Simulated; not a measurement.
# Magnetic state of Gd2InNi2 from several starts, part 2 of 2

Aim: find out whether Gd2InNi2 carries moments, and which collinear order costs least.

Plane-wave spin-polarised DFT; first run at PBE with U = 4.8 eV on Gd f; each input names its own settings.

So far. Step 2 (Order 1, typed as ferro ++++): The run ends ferromagnetic, with moments up to 7.07 μB; some typed moments fell under 0.15 μB.

In doubt: couplings from runs with rigid moments are approximate, which bears on exchange couplings and what follows from them.

### Step 3. Start 2: antiferro +−−+

Level of this step: PBE with U = 4.8 eV on Gd f; plane-wave spin-polarised DFT, collinear, default PAW files, self-consistent single point.

Now an order with opposed moments, at the same cutoff and smearing.

input.yaml

```yaml
crystal:
  lattice:
    - [1.93712009, -7.11978855, 0.0]
    - [1.93712009, 7.11978855, 0.0]
    - [0.0, 0.0, 3.76263584]
  atoms:
    - { symbol: Gd, position: [0.36297805, 0.63702195, 0.5], spin: 7.0 }
    - { symbol: Gd, position: [0.63702195, 0.36297805, 0.5], spin: -7.0 }
    - { symbol: In, position: [0.0, 0.0, 0.0] }
    - { symbol: Ni, position: [0.20031101, 0.79968899, 0.0], spin: -1.0 }
    - { symbol: Ni, position: [0.79968899, 0.20031101, 0.0], spin: 1.0 }
magnetization:
  spin_polarized: true
kpoints:
  mp_grid: { grid: [12, 12, 12] }
hamiltonian:
  xc: pbe
  hubbard:
    sites: [{ species: Gd, l: f, u_eff: 4.8 }]
    projectors: ortho-atomic
scf:
  occupations: { method: fermi_dirac, width: 0.15 }
  lower_state_search: "off"
checkpoint:
  write: ground.run
  compress: false
  write_wavefunctions: false
  write_every: 100000
```

Started as:

```
dft run input.yaml --threads 4 --pin off --max-ram 8192MiB --backend cpu --events-out ev --progress --plain --runs-dir out
```

Numbers of over 12 decimals in the logs are rounded to 6 here.

Log:

```text
[...]
Crystal: 5 atoms, lattice volume = 103.788 Å³
Basis set: ecut = 420 eV, 2037 PW (Γ)
Bands: 61, of which v1, the nominal top of the filled ones, is band 43 counted from 1 (42 counted from 0)
Symmetry: 4 space group operations
[...]
k-points: 301 of 1728 (time reversal used)
[...]
Starting moments: Σ|m| = 16 μB on 4 of 5 sites
Starting magnetic order: antiferromagnet; an inversion exchanges its spin sublattices: spin-degenerate at every k-point
[...]
SCF iter   1: F=—  HF=-35939.311751 eV  |F-HF|=—  |Δ(HF+E_count)|=         —  Δρ=2.20e-1 (↑2.20e-1 ↓2.20e-1)  dr2=9.65e0  dr2_m=4.52e1  M=-0.000 μB ∫|m|=15.455 μB  β_m=0.30  ethr=3.10e-3  ⟨swp⟩=5.8  Hψ=129162  notcnv=0  defer=17
[...]
SCF iter  19: F=-35944.016495 eV  HF=-35944.016495 eV  |F-HF|=4.49e-8  |Δ(HF+E_count)|=   5.04e-9  Δρ=4.69e-6 (↑3.96e-6 ↓4.69e-6)  dr2=6.02e-8  dr2_m=4.01e-9  M=0.000 μB ∫|m|=14.693 μB  ethr=1.18e-10  ⟨swp⟩=6.1  Hψ=110902  notcnv=0
SCF 1, on 61 bands, converged in 19 iterations: F = -35944.016495 eV; the run's SCF on all bands comes behind
[...]
SCF converged after 19 iterations
Magnetization: 0.0000 μB (42.5000 up, 42.5000 down)
Absolute magnetization: 14.6947 μB (∫|ρ↑−ρ↓|, with the PAW one-centre terms)
[...]
Per-site moments (μB) at R_I (Å): [(7.058136, 1.174283), (-7.058136, 1.174283), (1.259305650040289e-8, 1.176592), (0.047726, 0.989565), (-0.047725, 0.989565)]
Free energy (F): -35944.016495 eV
[...]
Internal energy: -35943.761752 eV  (E = F + TS)
E sigma→0 (E₀):  -35943.889123 eV
Entropy (-TS):   -0.254743 eV (-50.949 meV/atom)
Fermi energy:    14.288480 eV
[...]
--- Band table (eV; the first three rows and the last of 602) ---
  k-point 0 ↑: bands = [... 39 lower, 13.2912, 13.5198, 14.7685, 15.3140, 15.7658, 15.8849, 15.9965, 16.3509, ... 14 higher]
  k-point 1 ↑: bands = [... 39 lower, 13.2870, 13.5312, 14.7664, 15.2270, 15.8041, 15.8649, 15.9610, 16.3066, ... 14 higher]
  k-point 2 ↑: bands = [... 39 lower, 13.2710, 13.5528, 14.5452, 15.0932, 15.7351, 15.8440, 15.8884, 16.2243, ... 14 higher]
  k-point 300 ↓: bands = [... 39 lower, 13.1598, 13.1710, 13.2240, 14.4004, 14.6333, 14.6631, 16.1446, 16.9615, ... 14 higher]
Bands: 62, of which v1, the nominal top of the filled ones, is band 43 counted from 1 (42 counted from 0)
[...]
SCF iter   2: F=-35944.016495 eV  HF=-35944.016495 eV  |F-HF|=1.43e-8  |Δ(HF+E_count)|=   1.37e-8  Δρ=3.45e-6 (↑3.45e-6 ↓2.29e-6)  dr2=1.46e-8  dr2_m=2.75e-9  M=-0.000 μB ∫|m|=14.693 μB  ethr=6.30e-11  ⟨swp⟩=7.4  Hψ=148190  notcnv=0
SCF 2 converged in 2 iterations: F = -35944.016495 eV  dr2 = 1.46e-8
[...]
SCF converged after 21 iterations (19 of them on 61 bands)
Magnetization: -0.0000 μB (42.5000 up, 42.5000 down)
Absolute magnetization: 14.6947 μB (∫|ρ↑−ρ↓|, with the PAW one-centre terms)
[...]
Per-site moments (μB) at R_I (Å): [(7.058137, 1.174283), (-7.058137, 1.174283), (-1.9036586562710742e-8, 1.176592), (0.047726, 0.989565), (-0.047727, 0.989565)]
Free energy (F): -35944.016495 eV
[...]
Internal energy: -35943.761760 eV  (E = F + TS)
E sigma→0 (E₀):  -35943.889127 eV
Entropy (-TS):   -0.254735 eV (-50.947 meV/atom)
Fermi energy:    14.288453 eV
[...]
--- Band table (eV; the first three rows and the last of 602) ---
  k-point 0 ↑: bands = [... 39 lower, 13.2911, 13.5197, 14.7685, 15.3139, 15.7658, 15.8849, 15.9965, 16.3509, ... 15 higher]
  k-point 1 ↑: bands = [... 39 lower, 13.2869, 13.5311, 14.7664, 15.2269, 15.8041, 15.8649, 15.9610, 16.3066, ... 15 higher]
  k-point 2 ↑: bands = [... 39 lower, 13.2709, 13.5527, 14.5452, 15.0931, 15.7351, 15.8440, 15.8883, 16.2243, ... 15 higher]
  k-point 300 ↓: bands = [... 39 lower, 13.1598, 13.1710, 13.2239, 14.4004, 14.6333, 14.6630, 16.1446, 16.9615, ... 15 higher]
Occupation matrices written to <dir>
```

The job ended after 5.8 min (4 threads of Arm Neoverse V1, shared host; peak memory 3.2 GiB).

Site moment by atom:

| atom | site moment (μB) |
| --- | --- |
| Gd1 | 7.06 |
| Gd2 | -7.06 |
| In3 | 0.00 |
| Ni4 | 0.05 |
| Ni5 | -0.05 |

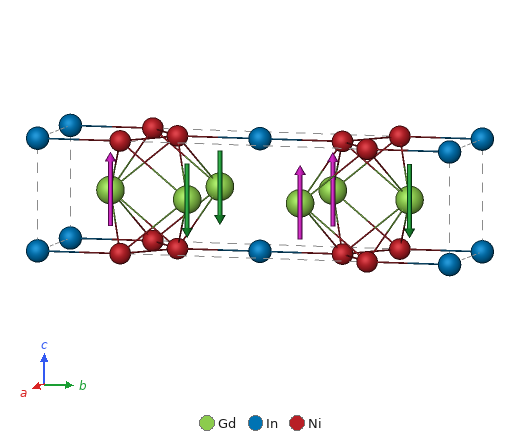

Site moment as arrows, the longest 7.06 μB. Up and down stand for the sign. Arrows give size and sign along the axis of quantisation, drawn up and down the page. The two directions have two colours. Some periodic images of atoms are drawn too.

The run ends antiferromagnetic, with moments up to 7.06 μB; some typed moments fell under 0.15 μB, 1.37 meV an atom above the first run in free energy.

### Step 4. Order 3, typed as antiferro q=(0,1/2,0) +−+−+−+−

Wavevectors q are in fractions of the reciprocal vectors of the first cell as typed.

The cell is doubled to 10 atoms to hold this order.

input.yaml, the sections that differ from step 3:

```yaml
crystal:
  lattice:
    - [1.93712009, -7.11978855, 0.0]
    - [3.87424018, 14.2395771, 0.0]
    - [0.0, 0.0, 3.76263584]
  atoms:
    - { symbol: Gd, position: [0.36297805, 0.318510975, 0.5], spin: 7.0 }
    - { symbol: Gd, position: [0.36297805, 0.818510975, 0.5], spin: -7.0 }
    - { symbol: Gd, position: [0.63702195, 0.181489025, 0.5], spin: 7.0 }
    - { symbol: Gd, position: [0.63702195, 0.681489025, 0.5], spin: -7.0 }
    - { symbol: In, position: [0.0, 0.0, 0.0] }
    - { symbol: In, position: [0.0, 0.5, 0.0] }
    - { symbol: Ni, position: [0.20031101, 0.399844495, 0.0], spin: 1.0 }
    - { symbol: Ni, position: [0.20031101, 0.899844495, 0.0], spin: -1.0 }
    - { symbol: Ni, position: [0.79968899, 0.100155505, 0.0], spin: 1.0 }
    - { symbol: Ni, position: [0.79968899, 0.600155505, 0.0], spin: -1.0 }
kpoints:
  mp_grid: { grid: [12, 6, 12] }
# magnetization, hamiltonian, scf, checkpoint: as in step 3
```

Log:

```text
band count auto-derived: 124, from the close of a first SCF at 122 (N_el = 170.0; filled up to band 85; 122 by the electrons, moments and atoms)
Engine: dft, aarch64-unknown-linux-gnu
Pseudopotentials: kind: paw
Pseudopotential: Gd, paw, valence charge 18, recommended cutoff 420 eV (normal), Gd.paw
Pseudopotential: In, paw, valence charge 13, recommended cutoff 420 eV (normal), In.paw
[...]
preconditioner: auto → Kerker (q_TF=auto, 2.639 Å⁻¹)  [metal: Δε(μ)=0.001 eV  Ē_g=12.072 eV  σ=0.150 eV  W_gap=0.00  n_scr=62 (ndim 8)  ℏωp=29.4 eV  f_vac=0.000  D(μ)=6.63/eV (n_scr^D=48)]
spin=Collinear: Kerker preconditioning applied to the charge; magnetization (m = ρ↑ − ρ↓) channel mixes plain (no charge-response kernel on spin).
[key lines of the parts left out:]
SCF converged after 19 iterations
Magnetization: 0.0000 μB (85.0000 up, 85.0000 down)
Free energy (F): -71888.038634 eV
Fermi energy:    14.286370 eV
```

Wall time 6.5 min (4 threads); peak memory 7.3 GiB.

The run was cut off at the time limit after its SCF loop had closed; no result of it is taken.

### Step 5. Start 4: antiferro q=(1/2,1/2,1/2) +−+−+−+−

The cell is doubled to 10 atoms to hold this order.

input.yaml, the sections that differ from step 4:

```yaml
crystal:
  lattice:
    - [3.87424018, -14.2395771, 0.0]
    - [3.87424018, 0.0, 0.0]
    - [1.93712009, -7.11978855, 3.76263584]
  atoms:
    - { symbol: Gd, position: [0.61297805, 0.63702195, 0.5], spin: 7.0 }
    - { symbol: Gd, position: [0.11297805, 0.63702195, 0.5], spin: -7.0 }
    - { symbol: Gd, position: [0.88702195, 0.36297805, 0.5], spin: 7.0 }
    - { symbol: Gd, position: [0.38702195, 0.36297805, 0.5], spin: -7.0 }
    - { symbol: In, position: [0.0, 0.0, 0.0] }
    - { symbol: In, position: [0.5, 0.0, 0.0] }
    - { symbol: Ni, position: [0.70031101, 0.79968899, 0.0], spin: 1.0 }
    - { symbol: Ni, position: [0.20031101, 0.79968899, 0.0], spin: -1.0 }
    - { symbol: Ni, position: [0.29968899, 0.20031101, 0.0], spin: 1.0 }
    - { symbol: Ni, position: [0.79968899, 0.20031101, 0.0], spin: -1.0 }
kpoints:
  mp_grid: { grid: [6, 12, 12] }
# magnetization, hamiltonian, scf, checkpoint: as in step 4
```

Log:

```text
band count auto-derived: 124, from the close of a first SCF at 122 (N_el = 170.0; filled up to band 85; 122 by the electrons, moments and atoms)
Engine: dft, aarch64-unknown-linux-gnu
Pseudopotentials: kind: paw
Pseudopotential: Gd, paw, valence charge 18, recommended cutoff 420 eV (normal), Gd.paw
Pseudopotential: In, paw, valence charge 13, recommended cutoff 420 eV (normal), In.paw
[...]
preconditioner: auto → Kerker (q_TF=auto, 2.639 Å⁻¹)  [metal: Δε(μ)=0.010 eV  Ē_g=12.073 eV  σ=0.150 eV  W_gap=0.02  n_scr=66 (ndim 8)  ℏωp=29.4 eV  f_vac=0.000  D(μ)=6.60/eV (n_scr^D=50)]
spin=Collinear: Kerker preconditioning applied to the charge; magnetization (m = ρ↑ − ρ↓) channel mixes plain (no charge-response kernel on spin).
[key lines of the parts left out:]
SCF converged after 18 iterations
Magnetization: 0.0000 μB (85.0000 up, 85.0000 down)
Free energy (F): -71888.061274 eV
Fermi energy:    14.280490 eV
```

The job ended after 6.5 min (4 threads; peak memory 5.2 GiB).

The run was cut off at the time limit after its SCF loop had closed; no result of it is taken.

### Step 6. Ranking

Lowest of the starts tried; no proof of the ground state; magnetic atoms are those with over 0.25 μB in the lowest state with moments; «order kept» is no where a typed moment turned over or fell under 0.15 μB. Ranking, by row:

```
   typed order        final state  order kept  energy over the lowest (meV an atom)  energy (meV a magnetic atom)  largest moment (μB)  net moment (μB a cell)  atoms
    ferro ++++      ferromagnetic          no                                     0                             0                7.071                   14.43      5
antiferro +--+  antiferromagnetic          no                                  1.37                         3.426                7.058                       0      5
```

### Step 7. Outcome

```
lowest of the finished runs       : ferromagnetic (typed ferro ++++)
largest site moment in that state : 7.07 μB
net moment a cell in that state   : 14.4 μB
next state                        : antiferromagnetic, 3.43 meV a magnetic atom higher
```

In words: Of the runs that finished, the ferromagnetic state from the start «ferro ++++» lies lowest, with moments up to 7.07 μB, 3.4 meV a magnetic atom below the next, an antiferromagnetic state. The ranking misses a lower state: the start «antiferro q=(1/2,1/2,1/2) +−+−+−+−» had converged 1.5 meV an atom below the lowest ranked state before its run was cut in a later stage. When it was cut no result file was written. A coupling run on the lowest state with moments reads a negative rotation (-5.2 meV a cell at q = (-0.50, -0.50, -0.50) of its cell, a point of a coarse mesh), so another order, collinear or not, may lie lower; for orders in the ranking the self-consistent energies outweigh this reading. Not in the ranking, since the run did not finish: «antiferro q=(0,1/2,0) +−+−+−+−» and «antiferro q=(1/2,1/2,1/2) +−+−+−+−». When it was cut, «antiferro q=(1/2,1/2,1/2) +−+−+−+−» had a Harris–Foulkes energy 1.5 meV an atom below the lowest ranked state, so the ranking may miss the ground state. These are free energies at a smearing of 0.15 eV; extrapolated to zero width the step to the next state is 2.44 meV a magnetic atom.

To bear in mind: Only free energies at a smearing of 0.15 eV are compared; with states at the Fermi level the differences shift at zero width. Only 2 distinct collinear end states were compared; further patterns, canted and longer-period orders are not in the ranking. This is not the lowest state: the start «antiferro q=(1/2,1/2,1/2) +−+−+−+−» had converged 1.5 meV an atom lower before its run was cut in a later stage, so the results are those of an excited state. The cell is a computed entry of a database, at its computed volume; whether it is the phase that this substance takes at low temperature was not checked, so the results belong to this structure alone. The program's own search for lower states was off in the run that this rests on. The 4f shell is half filled, so it carries no orbital moment to first order.

[Logs and program files are shortened in this print: banners, set-up blocks, solver, clock and traceback lines can be left out without a mark of their own.]

[Logs are printed without paths, hosts, clocks, repeated set-up lines and the standing remarks that a program may print on its own settings, such as how far it seeks lower states.]

[Hosts, paths, dates, database ids (printed as entryN), source tags and the programs' standing remarks are cut or masked in the printed files.]

[Where a cell is said to come from a database of computed structures, the database is the Materials Project.]
